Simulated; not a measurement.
**MgBr2: density, localisation and related maps**

```
CELL_PARAMETERS angstrom
3.87098 0.00000 0.00000
-1.93549 3.35237 0.00000
0.00000 0.00000 6.50894
ATOMIC_POSITIONS crystal
Mg 0.00000 0.00000 0.00000
Br 0.33333 0.66667 0.22893
Br 0.66667 0.33333 0.77107
```

Space group P-3m1; changed on purpose from its base cell (in-plane strain +0.005, out-of-plane length and atoms relaxed by PAW).

These are results of DFT, r2SCAN, PAW with the program's default frozen-core files, scalar-relativistic; relaxation of cell and atoms, not measurements.

Core electrons are frozen (PAW), and the valence fields are smoothed inside the atomic spheres.

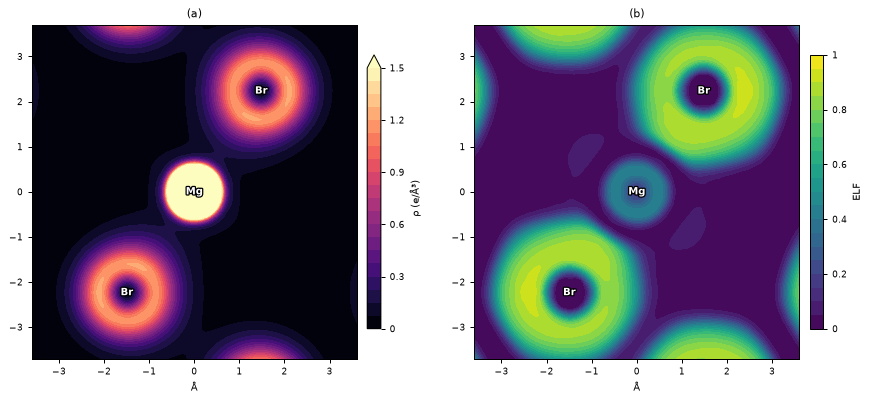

Figure 1. (a) valence electron density; (b) ELF on the (110) plane of the conventional cell.

Question: Interpret the plot.

Answer:
- The section cuts through Mg and Br sites.
- Mg–Br (2.69 Å): ρ is about 0.28 e/Å³ halfway; the ELF is about 0.80 at the midpoint; a closed-shell, largely ionic contact.
- Between the atoms the lowest density in this plane is 0.004 e/Å³.

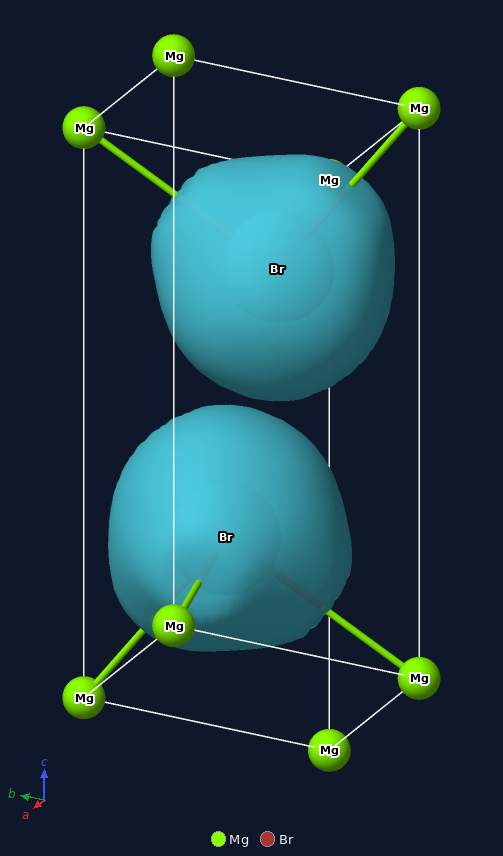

Figure 2. Isosurface of the electron localisation function at 0.7 (cyan), seen at an oblique angle. Only the valence region is drawn (cores and ρ < 0.01 e/Å³ removed). Sticks mark near contacts.

Question: Describe the localisation domains.

Answer: At this value the surface marks out two regions wrapped around Br (the valence shell of each), counted in one cell of 3 atoms. Any copies at cell faces, edges or corners count once.

Question: Does the calculation make it a metal, or give it a gap?

Answer: It is gapped, with a Kohn–Sham gap of 5.2 eV on the k-point mesh (the band edges may lie off the mesh, which would make the gap smaller).

The r2SCAN relaxation behind this (3 atoms in its input) took 20 s of wall time on one thread of Arm Neoverse V1, with a peak memory of 0.53 GiB. Launch command: `dft run input.yaml --threads 1 --pin off --max-ram 3072MiB --backend cpu --events-out ev --progress --plain --runs-dir out`. The host was shared with other jobs. The program was a development build.
